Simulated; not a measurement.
# TaN (Fm-3m): optical mode 2 T1u, singlet against strain, fitted and tested on a withheld row

System: TaN (Fm-3m), 1 N and 1 Ta in the cell. From the study “TaN (Fm-3m): modes against biaxial strain in the (001) plane”.

Method: DFT PBEsol, scalar-relativistic, plane waves, PAW; PAW set soft_1. Settings shared by all rows: cutoff 420 eV, 16×16×16 k-mesh. These are harmonic frequencies at zero temperature: anharmonic shifts, linewidths and thermal expansion are left out. Spin-orbit coupling is left out, which can matter for the heavy elements here. The PAW files were made for PBE; the program adapts parts of them to the functional of the run, but their partial waves stay those of PBE, an approximation that was not tested in this session. Only the zone centre was solved, so an instability at another wavevector cannot show here.

Optical modes are counted from below at rest and tracked from member to member by their patterns, and modes that stay within 0.3 cm⁻¹ of each other stand once; labels, where given, are those at rest; the edges not held and the atoms are relaxed in each cell; all runs use 16×16×16 k points and Methfessel-Paxton smearing of 0.2 eV.

Computed values, one withheld:

```
strain (%)  optical mode 2 T1u, singlet (cm⁻¹)
        -4                               337.7
        -3                                   ?
        -2                               367.3
        -1                               388.9
         0                               407.6
         1                               422.4
         2                               434.6
         3                               444.7
         4                               453.4
```

What optical mode 2 T1u, singlet should the row at strain = -3 % hold? Fit a suitable law to the other rows.

**Law.** A mode that keeps its pattern shifts smoothly with strain, linearly at first; a cubic holds the slope and its change. In symbols, ω = c0 + c1 x + c2 x² + c3 x³, x in %, with optical mode 2 T1u, singlet in cm⁻¹.

**Fit.** Least squares on 8 rows gives c0 = 405.554, c1 = 17.11, c2 = -0.67839 and c3 = -0.16897.

```
strain (%)  computed     fit  computed − fit
        -4     337.7  337.07            0.63
        -2     367.3  369.97           -2.67
        -1     388.9  387.93            0.97
         0     407.6  405.55            2.05
         1     422.4  421.82            0.58
         2     434.6  435.71           -1.11
         3     444.7  446.22           -1.52
         4     453.4  452.33            1.07
```

At zero strain the mode shifts by 17.1 cm⁻¹, or 4.22 %, for each percent of strain.

**Prediction.** At strain = -3 % the law predicts 352.68 cm⁻¹. The computed value is 351.2 cm⁻¹, 1.48 below the prediction (0.4 % of it). The row lies between fitted rows, so this is an interpolation. The miss is about equal to the rms residual of the fit, 1.49.

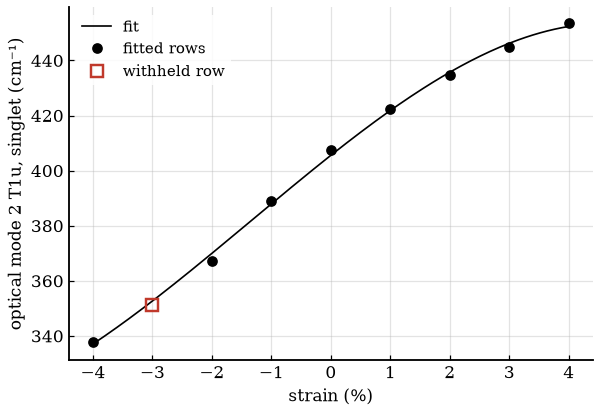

The rows, the fitted law and the withheld row.

Wall times in the study that this comes from, which may hold more runs than are used here (PBEsol, TaN, 2 atoms, k-mesh 16×16×16, cutoff 420 eV), all on 4 threads of Intel Xeon Platinum 8488C (Sapphire Rapids), shared host:

| run | runs | wall time |
| --- | --- | --- |
| cell relaxation | 10 | 1.5 to 8 s each |
| DFPT phonons | 9 | 6.2 to 16 s each |

[Logs are printed without paths, hosts, clocks, repeated set-up lines and the standing remarks that a program may print on its own settings, such as how far it seeks lower states.]

[Hosts, paths, dates, database ids (printed as entryN), source tags and the programs' standing remarks are cut or masked in the printed files.]
